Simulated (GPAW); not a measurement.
# TlCl (Fm-3m): G0W0 on several meshes in GPAW

Aim: the GW shift of TlCl (Fm-3m) against the k mesh.

Calculated with GPAW 26.7.0; LDA and many-body steps on it, plane waves.

### Step 1. Set-up

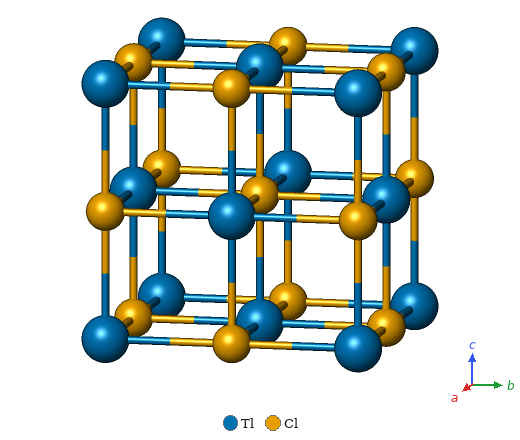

The starting structure, seen slightly off an axis (thallium blue, chlorine orange). This picture shows the conventional cell, with its axes. Some periodic images of atoms are drawn too.

Coordinates:

```xyz
2
Lattice="0.0000 3.2196 3.2196 3.2196 0.0000 3.2196 3.2196 3.2196 0.0000" Properties=species:S:1:pos:R:3 pbc="T T T"
Tl    0.0000    0.0000    0.0000
Cl    3.2196    3.2196    3.2196
```

The cell and positions are those that the Materials Project relaxed with its own functionals (PBE, PBE+U or r2SCAN), kept fixed. This is not the form that TlCl usually takes at ambient conditions. Spin-orbit coupling is left out unless a step names it.

### Step 2. Empty states on the mesh, 4×4×4 mesh, 438 bands

This step: GPAW 26.7.0; DFT, LDA, plane waves, PAW.

The sums over transitions need many empty states on a uniform mesh; this step solves for them.

Input file run.py:

```python
import json
import numpy as np
from gpaw.mpi import world
from gpaw import GPAW

calc = GPAW('gs.gpw').fixed_density(kpts={'size': (4, 4, 4), 'gamma': True},
    parallel={'domain': 1, 'band': 1},
    txt='nscf.txt')
calc.diagonalize_full_hamiltonian(nbands=438)
calc.write('full.gpw', mode='all')
res = {}
kpts = calc.get_ibz_k_points()
res['kpts'] = kpts
res['eigenvalues'] = [calc.get_eigenvalues(kpt=k) for k in range(len(kpts))]
res['n_electrons'] = calc.get_number_of_electrons()

if world.rank == 0:
    with open('result.json', 'w') as f:
        json.dump(res, f, default=lambda x: x.tolist())
```

The run is started by

```bash
$ mpirun -n 4 gpaw python run.py
```

Numbers of over 12 decimals in the logs are rounded to 6 here.

Log:

```text
Diagonalizing LCAO Hamiltonian
Converting LCAO to pw mode
convergence criteria:
- Maximum integral of absolute [eigenst]ate change: 4e-08 eV^2 / valence electron
maximum number of iterations: 100

SCF iterations
|iter     |     time |      energy | eigst |  dens |
|iter:   1|  |             | +1.10 |       |
|iter:   2|  |             | +0.41 |       |
|iter:   3|  |             | -0.73 |       |
[...]
|iter:  10|  |             | -5.99 |       |
|iter:  11|  |             | -6.83 |       |
|iter:  12|  |             | -7.45c|       |
SCF steps: 12
  __  _  _
 | _ |_)|_||  |
 |__||  | ||/\| - 26.7.0

Input parameters:
  mode=PW(ecut=450.000000),
  convergence={'density': 1e-06, 'bands': -3},
  gpts=array([24, 24, 24]),
  kpts=MonkhorstPack(size=(4, 4, 4), gamma=True),
  maxiter=100,
  nbands=17,
  occupations=Occupations(name='fermi-dirac', width=0.001, fixmagmom=False),
  parallel={'domain': 1, 'band': 1},
  xc=XC(name='LDA')
Matrix size: 1459x1459
# Writing to full.gpw (mode='all')
  [... matrices ...]

timing:  # [seconds]
  Total: 6.507  # ━━━━━━━━━━━━━━━━━━━━━━━━━━━━━━━━━━━━━━━━━━━━━━━━━━━━━━━━━━━
```

It took 9.8 s on 4 MPI ranks of Arm Neoverse V2, shared host; peak memory 1.4 GiB.

This step gave:

```yaml
gap: 2.129 eV
k_of_the_valence_top: 0.5, 0.5, 0.5
k_of_the_conduction_bottom: 0.5, 0.5, 0.5
least_direct_gap: 2.129 eV
k_points_computed: 8
lowest_point_of_the_top_converged_band_above_the_valence_top: 191.1508 eV
```

On this mesh the gap is 2.129 eV.

### Step 3. 4×4×4

G0W0 replaces the xc potential by the self-energy, built once from these orbitals. Only a window of levels is corrected, while the sums run over the empty bands that the input names.

This step: G0W0 on LDA, plane waves, PAW.

Input file run.py:

```python
import json
import numpy as np
from gpaw.mpi import world
from gpaw.response.g0w0 import G0W0

gw = G0W0('full.gpw',
    filename='gw',
    kpts=[0, 7],
    bands=(8, 12),
    ecut=60,
    nbands=70,
    integrate_gamma='WS',
    ppa=True)
gw.calculate()
res = {mode: {k: v for k, v in r.items() if k != 'sigma_eskwn'}
       for mode, r in gw.all_results.items()}

if world.rank == 0:
    with open('result.json', 'w') as f:
        json.dump(res, f, default=lambda x: x.tolist())
```

The run is started by

```bash
$ mpirun -n 4 gpaw python run.py
```

Log:

```text
Using integrator: PointIntegrator
FrequencyGridDescriptor(from 0.000+0.000j to 0.000+27.211j eV, 2 points)
Nonperiodic BCs:  [False False False]
Using integrator: PointIntegrator
FrequencyGridDescriptor(from 0.000+0.000j to 0.000+27.211j eV, 2 points)
Nonperiodic BCs:  [False False False]
  ___  _ _ _
 |   || | | |
 | | || | | |
 |__ ||_____|
 |___|

BZ k-points: Symmetries present (total): 48

  [... matrices ...]
64 k-points: 4 x 4 x 4 Monkhorst-Pack grid + [1/8,1/8,1/8]
8 k-points in the irreducible part of the Brillouin zone
       k-points in crystal coordinates                weights
   0:     0.00000000    0.00000000    0.00000000          1/64
   1:     0.25000000    0.25000000    0.00000000          6/64
   2:     0.25000000    0.25000000    0.25000000          8/64
   3:     0.50000000    0.25000000   -0.25000000          6/64
   4:     0.50000000    0.25000000    0.25000000         12/64
   5:     0.50000000    0.50000000    0.00000000          3/64
   6:     0.50000000    0.50000000    0.25000000         24/64
   7:     0.50000000    0.50000000    0.50000000          4/64

Distributing spins, k-points and bands (1 x 2 x 4) over 4 processes
Number of blocks: 1

Quasi particle states:
k-points (IBZ indices): [0, 7]
Band range: (8, 12)
  [... matrices ...]
Computational parameters:
Plane wave cut-off: 60 eV
Number of bands: 70
Coulomb cutoff: None
Broadening: 0.1 eV

fxc modes: GW
Kernel: RPA
Using Godby-Needs plasmon-pole approximation:
  Fitting energy: i*E0, E0 = 1.000 Hartree
Summing all q:

Calculating screened Coulomb potential
No Coulomb truncation
FrequencyGridDescriptor(from 0.000+0.000j to 0.000+27.211j eV, 2 points)
Removing empty qpoint cache files...

Calculating chi0 body with:
    Ground state adapter containing:
    Number of spins: 1
    Number of kpoints: 64
    Number of irreducible kpoints: 8
    Number of completely occupied states: 10
    Number of partially occupied states: 10
    Occupied states memory: 2.109375 M / cpu

    Linear response parametrization:
    q_c: [0.0, 0.0, 0.0]
    Number of frequency points: 2
    Planewave cutoff: 60.0
    Number of bands: 70
    Number of planewaves: 65
    Broadening (eta): 1e-06
    comm.size: 4
    kncomm.size: 4
    blockcomm.size: 1

    Memory estimate of potentially large arrays:
        chi0_wGG: 0.128937 M / cpu
Integrating chi0 body.

Symmetries of q_c:
    Direct symmetries (Uq -> q): 48
    Indirect symmetries (TUq -> q): 0
In total 48 allowed symmetries.

  [... matrices ...]
8 groups of equivalent kpoints. 87.5% reduction.

Integral kind: response function
Integrating chi0 head and wings.

Symmetries of q_c:
    Direct symmetries (Uq -> q): 48
    Indirect symmetries (TUq -> q): 0
In total 48 allowed symmetries.

  [... matrices ...]
8 groups of equivalent kpoints. 87.5% reduction.

Integral kind: response function wings

Calculating chi0 body with:
    Ground state adapter containing:
    Number of spins: 1
    Number of kpoints: 64
    Number of irreducible kpoints: 8
    Number of completely occupied states: 10
    Number of partially occupied states: 10
    Occupied states memory: 2.109375 M / cpu

    Linear response parametrization:
[... the further q-points ...]

Results:
f:      Occupation numbers
eps:     KS-eigenvalues [eV]
vxc:     KS vxc [eV]
exx:     Exact exchange [eV]
sigma:   Self-energies [eV]
dsigma:  Self-energy derivatives
Z:       Renormalization factors
qp:      QP-energies [eV]

k-point 0 (0): (0.000, 0.000, 0.000)                GW
band       f     eps     vxc     exx   sigma  dsigma       Z      qp
                                                                   GW
   8   1.000  -0.079 -16.021 -20.156   3.231  -0.299   0.770  -0.775
   9   1.000  -0.079 -16.021 -20.156   3.231  -0.299   0.770  -0.775
  10   0.000   8.441 -12.657  -7.216  -3.574  -0.224   0.817   9.966
  11   0.000   8.441 -12.657  -7.216  -3.574  -0.224   0.817   9.966

k-point 1 (7): (0.500, 0.500, 0.500)                GW
band       f     eps     vxc     exx   sigma  dsigma       Z      qp
                                                                   GW
   8   1.000   0.097 -16.684 -20.766   3.191  -0.293   0.773  -0.593
   9   1.000   1.751 -17.633 -19.859   1.850  -0.253   0.798   1.450
  10   0.000   3.879  -9.670  -5.773  -2.881  -0.196   0.836   4.728
  11   0.000   6.288 -10.945  -6.339  -3.126  -0.205   0.830   7.516
```

Elapsed: 14 s, on 4 MPI ranks; peak memory 1.1 GiB; 56 s of CPU time.

This step gave:

```yaml
g0w0_gap_on_the_points_computed: 3.278 eV
least_direct_g0w0_gap_on_the_computed_points: 3.278 eV
z_at_the_valence_top: 0.7982
z_at_the_conduction_bottom: 0.8359
starting_gap_on_the_mesh: 2.129 eV
k_of_the_valence_top: 0.5, 0.5, 0.5
k_of_the_conduction_bottom: 0.5, 0.5, 0.5
```

The gap on the mesh goes from 2.13 eV to 3.28 eV, a correction of +1.15 eV.

### Step 4. Empty states on the mesh, 6×6×6 mesh, 80 bands

This step: DFT, LDA, plane waves, PAW.

Input file run.py:

```python
import json
import numpy as np
from gpaw.mpi import world
from gpaw import GPAW

calc = GPAW('gs.gpw').fixed_density(kpts={'size': (6, 6, 6), 'gamma': True},
    nbands=93,
    convergence={'bands': 80},
    txt='nscf.txt')
calc.write('full.gpw', mode='all')
res = {}
kpts = calc.get_ibz_k_points()
res['kpts'] = kpts
res['eigenvalues'] = [calc.get_eigenvalues(kpt=k) for k in range(len(kpts))]
res['n_electrons'] = calc.get_number_of_electrons()

if world.rank == 0:
    with open('result.json', 'w') as f:
        json.dump(res, f, default=lambda x: x.tolist())
```

The run is started by

```bash
$ mpirun -n 4 gpaw python run.py
```

Log:

```text
Diagonalizing LCAO Hamiltonian
Converting LCAO to pw mode
convergence criteria:
- Maximum integral of absolute [eigenst]ate change: 4e-08 eV^2 / valence electron
maximum number of iterations: 100

SCF iterations
|iter     |     time |      energy | eigst |  dens |
|iter:   1|  |             | +4.02 |       |
|iter:   2|  |             | +2.83 |       |
|iter:   3|  |             | +1.72 |       |
[...]
|iter:  14|  |             | -6.82 |       |
|iter:  15|  |             | -7.30 |       |
|iter:  16|  |             | -7.70c|       |
SCF steps: 16
  __  _  _
 | _ |_)|_||  |
 |__||  | ||/\| - 26.7.0

Input parameters:
  mode=PW(ecut=450.000000),
  convergence={'bands': 80},
  gpts=array([24, 24, 24]),
  kpts=MonkhorstPack(size=(6, 6, 6), gamma=True),
  maxiter=100,
  nbands=93,
  occupations=Occupations(name='fermi-dirac', width=0.001, fixmagmom=False),
  parallel={},
  xc=XC(name='LDA')
# Writing to full.gpw (mode='all')
  [... matrices ...]

timing:  # [seconds]
  Total: 0.031  # ━━━━━━━━━━━━━━━━━━━━━━━━━━━━━━━━━━━━━━━━━━━━━━━━━━━━━━━━━━━
```

The job ended after 17 s (4 MPI ranks; peak memory 0.72 GiB).

This step gave:

```
gap                                                           : 2.129 eV
k of the valence top                                          : 0.5, 0.5, 0.5
k of the conduction bottom                                    : 0.5, 0.5, 0.5
least direct gap                                              : 2.129 eV
k points computed                                             : 16
lowest point of the top converged band, above the valence top : 54.5780 eV
```

On this mesh the gap is 2.129 eV.

### Step 5. 6×6×6

This step: G0W0 on LDA, plane waves, PAW.

Input file run.py:

```python
import json
import numpy as np
from gpaw.mpi import world
from gpaw.response.g0w0 import G0W0

gw = G0W0('full.gpw',
    filename='gw',
    kpts=[0, 15],
    bands=(8, 12),
    ecut=60,
    nbands=70,
    integrate_gamma='WS',
    ppa=True)
gw.calculate()
res = {mode: {k: v for k, v in r.items() if k != 'sigma_eskwn'}
       for mode, r in gw.all_results.items()}

if world.rank == 0:
    with open('result.json', 'w') as f:
        json.dump(res, f, default=lambda x: x.tolist())
```

The run is started by

```bash
$ mpirun -n 4 gpaw python run.py
```

Log:

```text
Using integrator: PointIntegrator
FrequencyGridDescriptor(from 0.000+0.000j to 0.000+27.211j eV, 2 points)
Nonperiodic BCs:  [False False False]
Using integrator: PointIntegrator
FrequencyGridDescriptor(from 0.000+0.000j to 0.000+27.211j eV, 2 points)
Nonperiodic BCs:  [False False False]
  ___  _ _ _
 |   || | | |
 | | || | | |
 |__ ||_____|
 |___|

BZ k-points: Symmetries present (total): 48

  [... matrices ...]
216 k-points: 6 x 6 x 6 Monkhorst-Pack grid + [1/12,1/12,1/12]
16 k-points in the irreducible part of the Brillouin zone
       k-points in crystal coordinates                weights
   0:     0.00000000    0.00000000    0.00000000          1/216
   1:     0.16666667    0.16666667    0.00000000          6/216
   2:     0.16666667    0.16666667    0.16666667          8/216
[...]
9:     0.50000000    0.33333333   -0.16666667         12/216
          ...
  15:     0.50000000    0.50000000    0.50000000          4/216

Distributing spins, k-points and bands (1 x 2 x 4) over 4 processes
Number of blocks: 1

Quasi particle states:
k-points (IBZ indices): [0, 15]
Band range: (8, 12)
  [... matrices ...]
Computational parameters:
Plane wave cut-off: 60 eV
Number of bands: 70
Coulomb cutoff: None
Broadening: 0.1 eV

fxc modes: GW
Kernel: RPA
Using Godby-Needs plasmon-pole approximation:
  Fitting energy: i*E0, E0 = 1.000 Hartree
Summing all q:

Calculating screened Coulomb potential
No Coulomb truncation
FrequencyGridDescriptor(from 0.000+0.000j to 0.000+27.211j eV, 2 points)
Removing empty qpoint cache files...

Calculating chi0 body with:
    Ground state adapter containing:
    Number of spins: 1
    Number of kpoints: 216
    Number of irreducible kpoints: 16
    Number of completely occupied states: 10
[...]
Number of frequency points: 2
    Planewave cutoff: 60.0
    Number of bands: 70
    Number of planewaves: 65
    Broadening (eta): 1e-06
    comm.size: 4
    kncomm.size: 4
    blockcomm.size: 1

    Memory estimate of potentially large arrays:
        chi0_wGG: 0.128937 M / cpu
Integrating chi0 body.

Symmetries of q_c:
    Direct symmetries (Uq -> q): 48
    Indirect symmetries (TUq -> q): 0
In total 48 allowed symmetries.

  [... matrices ...]
16 groups of equivalent kpoints. 92.592593% reduction.

Integral kind: response function
Integrating chi0 head and wings.

Symmetries of q_c:
    Direct symmetries (Uq -> q): 48
    Indirect symmetries (TUq -> q): 0
In total 48 allowed symmetries.

  [... matrices ...]
16 groups of equivalent kpoints. 92.592593% reduction.

Integral kind: response function wings

Calculating chi0 body with:
    Ground state adapter containing:
    Number of spins: 1
    Number of kpoints: 216
    Number of irreducible kpoints: 16
    Number of completely occupied states: 10
    Number of partially occupied states: 10
[... the further q-points ...]

Results:
f:      Occupation numbers
eps:     KS-eigenvalues [eV]
vxc:     KS vxc [eV]
exx:     Exact exchange [eV]
sigma:   Self-energies [eV]
dsigma:  Self-energy derivatives
Z:       Renormalization factors
qp:      QP-energies [eV]

k-point 0 (0): (0.000, 0.000, 0.000)                GW
band       f     eps     vxc     exx   sigma  dsigma       Z      qp
                                                                   GW
   8   1.000  -0.079 -16.021 -20.155   3.224  -0.297   0.771  -0.780
   9   1.000  -0.079 -16.021 -20.155   3.224  -0.297   0.771  -0.780
  10   0.000   8.441 -12.657  -7.217  -3.570  -0.236   0.809   9.954
[...]
k-point 1 (15): (0.500, 0.500, 0.500)                GW
band       f     eps     vxc     exx   sigma  dsigma       Z      qp
                                                                   GW
[...]
10   0.000   3.879  -9.670  -5.802  -2.848  -0.194   0.838   4.734
  11   0.000   6.288 -10.945  -6.346  -3.109  -0.203   0.831   7.525
```

Elapsed: 57 s, on 4 MPI ranks; peak memory 1.6 GiB.

This step gave:

```yaml
g0w0_gap_on_the_points_computed: 3.285 eV
least_direct_g0w0_gap_on_the_computed_points: 3.285 eV
z_at_the_valence_top: 0.7996
z_at_the_conduction_bottom: 0.8375
starting_gap_on_the_mesh: 2.129 eV
k_of_the_valence_top: 0.5, 0.5, 0.5
k_of_the_conduction_bottom: 0.5, 0.5, 0.5
```

Against G0W0 in GPAW (4×4×4 mesh, 70 bands, screening to 60 eV, Godby-Needs plasmon pole), the gap moves by +0.007 eV.

### Step 6. The runs together

Times are wall times on 4 MPI ranks of Arm Neoverse V2, shared host, good to a factor of about two.

| run | mesh | bands | screening cutoff (eV) | DFT gap (eV) | gap on the mesh (eV) | direct (eV) | time |
| --- | --- | --- | --- | --- | --- | --- | --- |
| 4×4×4 | 4×4×4 | 70 | 60 | 2.129 | 3.278 | 3.278 | 14 s |
| 6×6×6 | 6×6×6 | 70 | 60 | 2.129 | 3.285 | 3.285 | 57 s |

### Step 7. Outcome

| Quantity | Value |
| --- | --- |
| 4×4×4 | 3.278 eV |
| 6×6×6 | 3.285 eV |
| known limits | not at the basis limit; no spin-orbit coupling |

6×6×6: +0.007 eV against 4×4×4. Bands and cutoff are finite, so the gap is not at the basis limit. The miss can reach some tenths of an eV and take either sign; the mesh is an error of its own. These stock PAW sets were not made for GW. In the G0W0 runs levels were corrected at 2 k points alone, so a gap called «on the mesh» is the least over those, and an edge elsewhere would be missed. Where an edge is built on 6p states of lead, bismuth or thallium, scalar-relativistic gaps usually stand too wide, by a few tenths to over one eV. The many-body steps are scalar-relativistic: spin-orbit coupling is not in them.

[Paths, hosts, dates, memory and timing lines, banners, echoed tables and standing remarks are left out of the program output.]

[Logs are printed without paths, hosts, clocks, repeated set-up lines and the standing remarks that a program may print on its own settings, such as how far it seeks lower states.]

[Runs of the session that timed out or met a known fault of the program may be left out.]

[Hosts, paths, dates, database ids (printed as entryN), source tags and the programs' standing remarks are cut or masked in the printed files.]
